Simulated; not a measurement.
# Quasiparticle gap of AlAs (F-43m)

Wanted: the fundamental gap of AlAs (F-43m) with a many-body correction, and what it costs.

Program: an electronic-structure code. Level of theory: PBE, then G0W0 on it, plane waves, PAW. Results are calculated unless marked as measured.

**Experimental background.**

- Gap 3.018 eV: lowest direct gap at Gamma; earlier measurement quoted from literature, technique not stated; 300 K; bulk crystal (pure AlAs, literature value used as model input) (quoted in “Simultaneous Measurement of Mid-Infrared Refractive Indices in Thin-Film Heterostructures: Methodology and Results for GaAs/AlGaAs”, 2023, arxiv:2301.08293).

Report form: the programs' logs are mostly left out.

## Step 1: The starting structure

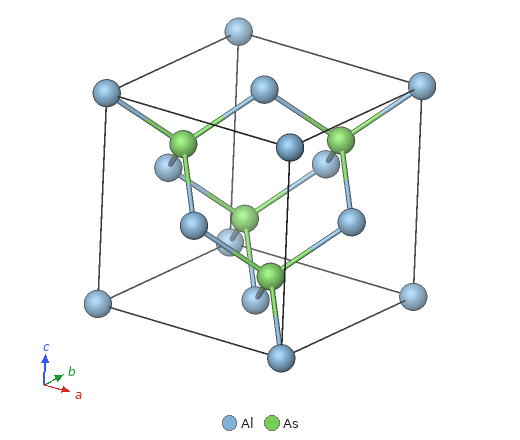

The starting structure, seen from a free direction (aluminium light blue, arsenic green). This picture shows the conventional cell, with its axes. Bonds to atoms that aren't drawn are left out. Some periodic images of atoms are drawn too.

Structure file:

```cif
data_structure
_symmetry_space_group_name_H-M 'P 1'
_symmetry_Int_Tables_number 1
_cell_length_a 4.0028
_cell_length_b 4.0028
_cell_length_c 4.0028
_cell_angle_alpha 60.000
_cell_angle_beta 60.000
_cell_angle_gamma 60.000
_cell_volume 45.35
loop_
_atom_site_label
_atom_site_type_symbol
_atom_site_fract_x
_atom_site_fract_y
_atom_site_fract_z
_atom_site_occupancy
Al1 Al 0.00000 0.00000 0.00000 1
As2 As 0.25000 0.25000 0.25000 1
```

The cell and positions come from the Crystallography Open Database and are kept as given unless a step says otherwise.

## Step 2: Bands along the symmetry lines

Levels along a band path, at the cheap level, show where the edges lie and whether the meshes to come will hold them.

This step: DFT, PBE, plane waves, PAW; PAW set soft_1.

input.yaml

```yaml
crystal:
  lattice:
    - [0.0, 2.8304, 2.8304]
    - [2.8304, 0.0, 2.8304]
    - [2.8304, 2.8304, 0.0]
  atoms:
    - { symbol: Al, position: [0.0, 0.0, 0.0] }
    - { symbol: As, position: [0.25, 0.25, 0.25] }
kpoints:
  mp_grid: { grid: [8, 8, 8] }
  band_path:
    path:
      - [[0.0, 0.0, 0.0], [-0.5, -0.5, 0.0], [-0.375, -0.375, 0.25]]
      - [[-0.375, 0.0, 0.375], [0.0, 0.0, 0.0], [0.0, 0.0, 0.5], [-0.5, -0.25, 0.25], [-0.5, -0.5, 0.0]]
    npoints: 10
hamiltonian:
  xc: pbe
  pseudopotentials: { kind: paw, paw: { folder: soft_1 } }
scf:
  occupations: { method: fermi_dirac, width: 0.02 }
  n_extra_bands: 4
output:
  eigenvalues: true
  write_density: true
  write_potential: true
  elf: true
  volumetric_format: npy
```

Command:

```
$ dft run input.yaml --threads 3 --pin off --max-ram 92160MiB --backend cuda --events-out ev --progress --plain --runs-dir out --devices 1 --max-vram 13GiB
```

The job ended after 9.4 s (1 × NVIDIA H100 80GB HBM3 (shared by 6 runs) with 3 threads of AMD EPYC 7R13 (Zen 3), shared host; peak memory 0.9 GiB; 3.7 s of CPU time).

This step gave:

- filled bands: 9
- gap: 1.445 eV
- valence top at: Γ
- conduction bottom at: X
- least direct gap: 2.056 eV

The gap is indirect, with the least direct gap 0.61 eV higher.

Electronic bands along the path, in eV, zero at the top of the highest nominally filled band:

| point | band 6 | band 7 | band 8 | band 9 | band 10 | band 11 | band 12 | band 13 |
| --- | --- | --- | --- | --- | --- | --- | --- | --- |
| Γ | -11.86 | 0.00 | 0.00 | 0.00 | 2.06 | 4.30 | 4.30 | 4.30 |
| X | -9.90 | -5.42 | -2.17 | -2.17 | 1.45 | 2.30 | 10.33 | 10.33 |
| U | -9.93 | -5.16 | -3.40 | -1.79 | 2.25 | 4.98 | 8.18 | 8.33 |
| jump to K | -9.93 | -5.16 | -3.40 | -1.79 | 2.25 | 4.98 | 8.18 | 8.33 |
| Γ | -11.86 | 0.00 | 0.00 | 0.00 | 2.06 | 4.30 | 4.30 | 4.30 |
| L | -10.45 | -5.56 | -0.82 | -0.82 | 2.15 | 4.69 | 4.69 | 7.76 |
| W | -9.87 | -5.08 | -3.17 | -2.81 | 4.33 | 5.65 | 5.72 | 6.07 |
| X | -9.90 | -5.42 | -2.17 | -2.17 | 1.45 | 2.30 | 10.33 | 10.33 |

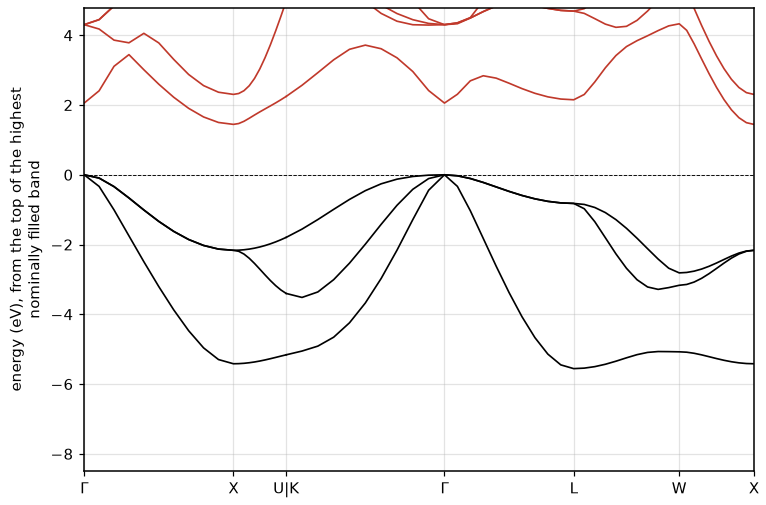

Electronic bands along the path; lines of filled and empty bands in two colours.

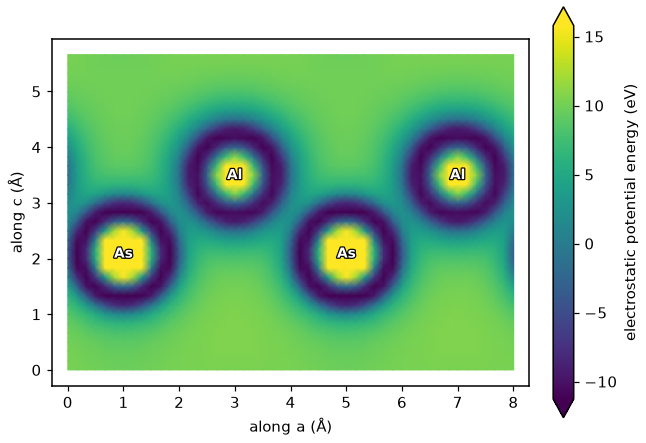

Electrostatic potential energy in the ac plane of a cell with a along [110], b along [-110] and c along [001] of the cube at fractional y = 0.000, with atoms of Al and As within 0.2 Å of it. With pseudopotentials it is smooth inside the atoms' cores, unlike the true potential. The map starts off the cell's origin, so that atoms lie inside it.

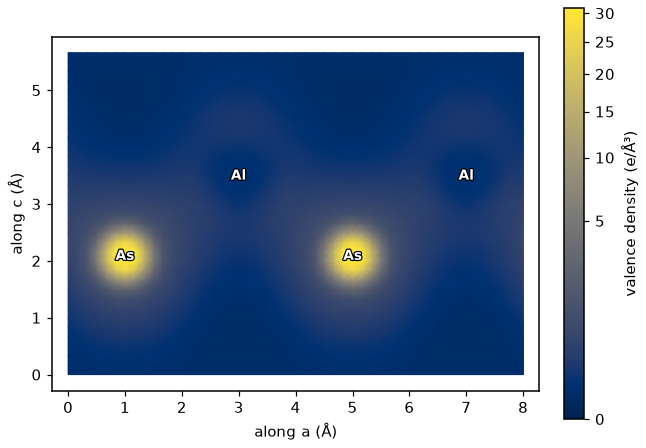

Valence density in the ac plane of a cell with a along [110], b along [-110] and c along [001] of the cube at fractional y = 0.000, with atoms of Al and As within 0.2 Å of it. It is the smooth field of the valence electrons, not physical close to the nuclei. The map starts off the cell's origin, so that atoms lie inside it. The colour scale is stretched toward low values.

## Step 3: G0W0 on the 6×6×6 mesh

Now the one-shot GW correction: screening in the RPA, then the self-energy of the levels asked for. This step takes PAW set soft_1 files.

This step: G0W0 on PBE, plane waves, PAW; PAW set soft_1.

input.yaml, the sections that differ from step 2:

```yaml
kpoints:
  mp_grid: { grid: [6, 6, 6] }
scf:
  occupations: { method: fixed }
gw:
  n_empty_bands: 291
  ecut_chi: 200.0
  qp_bands: [v2, c2]
  qp_kpoints: band_edges
  screening: { model: contour_deformation }
# crystal, hamiltonian: as in step 2
# output: removed
```

It took 33 s on 1 × NVIDIA H100 80GB HBM3 (shared by 6 runs) with 3 threads; peak memory 1.4 GiB; 49 s of CPU time.

Numbers from this step:

```
bands summed                                 : 300
RPA ε∞ on this mesh (eigenvalues)            : 10.13, 10.13, 10.13
plane waves in the screening matrix          : 283
q-points in the mesh                         : 216
G0W0 gap on the mesh                         : 2.162 eV
k of the valence top                         : 0, 0, 0
k of the conduction bottom                   : 0, -0.5, -0.5
starting gap on the mesh                     : 1.442 eV
Z at the valence top                         : 0.7698
Z at the conduction bottom                   : 0.7895
least direct G0W0 gap on the computed points : 3.040 eV
```

The gap on the mesh goes from 1.44 eV to 2.16 eV, a correction of +0.72 eV. Between the two edge states, bare exchange in place of the xc potential would open the gap by 5.43 eV, and correlation takes back 4.71 eV.

Limits: finite bands, cutoff and mesh; no spin-orbit coupling. v1 is the top filled band, c1 the lowest empty one. The levels before and after the correction (eV, zero at the valence-band top of each column):

|  | conduction bottom | valence top |
| --- | --- | --- |
| Kohn-Sham | 1.44 | 0.00 |
| G0W0 | 2.16 | 0.00 |

|  | level | occupation | energy (eV) |
| --- | --- | --- | --- |
| Kohn-Sham | Γ v2-v1 | 2 | 0.000 |
| Kohn-Sham | Γ c1 | 0 | 2.055 |
| Kohn-Sham | Γ c2 | 0 | 4.300 |
| Kohn-Sham | (0 -0.5 -0.5) v2-v1 | 2 | -2.166 |
| Kohn-Sham | (0 -0.5 -0.5) c1 | 0 | 1.442 |
| Kohn-Sham | (0 -0.5 -0.5) c2 | 0 | 2.302 |
| G0W0 | Γ v2-v1 | 2 | 0.000 |
| G0W0 | Γ c1 | 0 | 3.040 |
| G0W0 | Γ c2 | 0 | 5.228 |
| G0W0 | (0 -0.5 -0.5) v2-v1 | 2 | -2.224 |
| G0W0 | (0 -0.5 -0.5) c1 | 0 | 2.162 |
| G0W0 | (0 -0.5 -0.5) c2 | 0 | 3.116 |

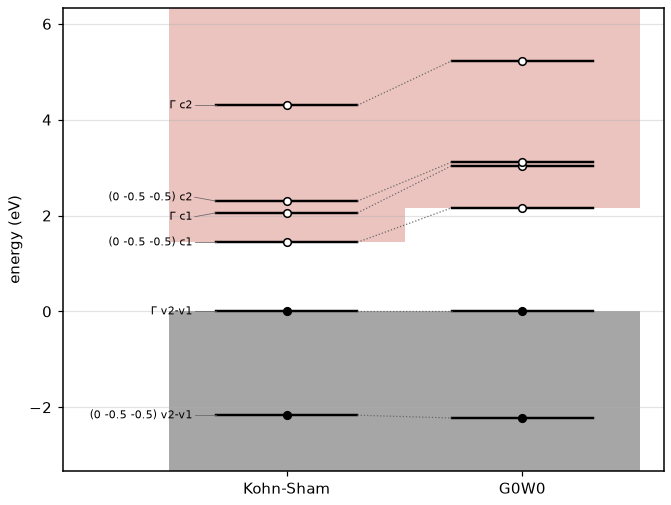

Levels before and after the correction. Shaded: valence and conduction bands. Filled marks are occupied levels, open marks empty ones.

Mean over the mesh in bins of 0.25 1/Å. Static inverse dielectric function, diagonal against length of q+G:

| length of q+G (Å⁻¹) | static inverse dielectric function, diagonal |
| --- | --- |
| 0.34 | 0.159 |
| 0.79 | 0.270 |
| 1.03 | 0.347 |
| 1.50 | 0.488 |
| 2.00 | 0.627 |
| 2.26 | 0.688 |
| 2.74 | 0.776 |
| 3.25 | 0.847 |
| 3.50 | 0.875 |
| 4.00 | 0.921 |
| 4.25 | 0.937 |
| 4.75 | 0.959 |
| 5.26 | 0.972 |
| 5.51 | 0.977 |
| 6.00 | 0.984 |
| 6.50 | 0.989 |
| 6.75 | 0.991 |
| 7.18 | 0.994 |

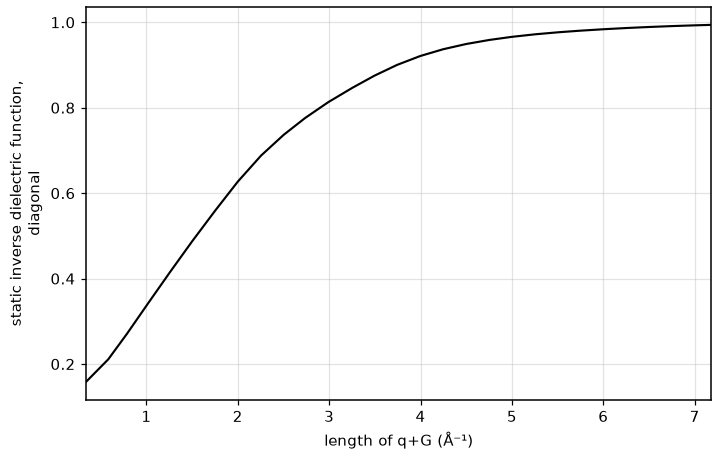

Static inverse dielectric function, diagonal, plotted against length of q+G.

How the two edges are built up, in eV (the quasiparticle level is the starting level plus Σx plus Σc less Vxc):

| run | edge | start | Σx | Σc | Vxc | Z | QP |
| --- | --- | --- | --- | --- | --- | --- | --- |
| G0W0 | valence top | 6.12 | -15.76 | 1.05 | -13.94 | 0.77 | 5.35 |
| G0W0 | conduction bottom | 7.56 | -5.52 | -3.66 | -9.13 | 0.79 | 7.51 |

## Step 4: What spin-orbit coupling does to the gap

The many-body steps leave out spin-orbit coupling, so its effect is taken from a two-component run, with twice the bands.

This step: DFT, PBE with spin-orbit coupling, plane waves, PAW; PAW set soft_1.

input.yaml

```yaml
crystal:
  lattice:
    - [0.0, 2.8304, 2.8304]
    - [2.8304, 0.0, 2.8304]
    - [2.8304, 2.8304, 0.0]
  atoms:
    - { symbol: Al, position: [0.0, 0.0, 0.0] }
    - { symbol: As, position: [0.25, 0.25, 0.25] }
kpoints:
  mp_grid: { grid: [8, 8, 8] }
  band_path:
    path:
      - [0.0, 0.0, 0.0]
      - [-0.5, -0.5, 0.0]
      - [-0.375, -0.375, 0.25]
      - [-0.375, 0.0, 0.375]
      - [0.0, 0.0, 0.5]
      - [-0.5, -0.25, 0.25]
    npoints: 1
hamiltonian:
  xc: pbe
  pseudopotentials: { kind: paw_fr, paw: { folder: soft_1 } }
scf:
  occupations: { method: fixed }
  n_extra_bands: 8
magnetization:
  noncollinear: true
  spin_orbit: true
output:
  eigenvalues: true
```

It took 8.2 s on 1 × NVIDIA H100 80GB HBM3 (shared by 6 runs) with 3 threads; peak memory 0.96 GiB; 14 s of CPU time.

This step gave:

- gap: 1.348 eV
- valence top at: Γ
- conduction bottom at: X
- least direct gap: 1.960 eV

The gap stands −0.10 eV against PBE.

With spin-orbit coupling the PBE gap goes from 1.445 eV to 1.348 eV, a change of −0.098 eV, read at the same corners and edge points and on the mesh. Added to the G0W0 gap, 2.162 eV, it gives 2.064 eV.

## Step 5: Summary of results

* PBE gap: 1.45 eV, indirect
* G0W0 gap on the mesh: 2.16 eV, from k = Γ to k = (0.000, -0.500, -0.500)
* with the spin-orbit change: 2.06 eV
* GW settings: 6×6×6 mesh, 291 empty bands, screening to 200 eV, PAW set soft_1 files
* known limits: not at the basis limit

**Reading.** The correction moves the gap on the mesh from 1.44 eV to 2.16 eV (+0.72 eV): the valence edge shifts by −0.77 eV and the conduction edge by −0.05 eV on the run's own scale. Z is 0.77 and 0.79 at the edges, as usual for well-defined quasiparticles. The GW step took 33 s, about 3.6 times the 9.4 s of the PBE step. The run is at finite bands, cutoff and mesh; with a second rung (144 bands and 120 eV gave 2.08 eV, 300 bands and 200 eV 2.16 eV), a line in one over the bands estimates the limit at 2.24 eV on this mesh. Against experiment, by G0W0@PBE with the spin-orbit change: the direct gap of 2.94 eV lies −0.07 eV from the measured 3.018 eV (direct, 300 K, quoted 2023). An exciton line or allowed optical edge lies below the quasiparticle gap by the binding energy; a forbidden edge can push the onset above it. The step to the limit would move the fundamental gap by +0.08 eV. The calculation has static nuclei and no excitons; a measured gap holds zero-point and thermal motion, which mostly lowers it.

[Paths, hosts, dates, memory and timing lines, banners, echoed tables and standing remarks are left out of the program output.]

[Logs are printed without paths, hosts, clocks, repeated set-up lines and the standing remarks that a program may print on its own settings, such as how far it seeks lower states.]

[Runs of the session that timed out or met a known fault of the program may be left out.]

[Cells called generated may have been cut or substituted from an entry of the Crystallography Open Database or the Materials Project.]

[Hosts, paths, dates, database ids (printed as entryN), source tags and the programs' standing remarks are cut or masked in the printed files.]
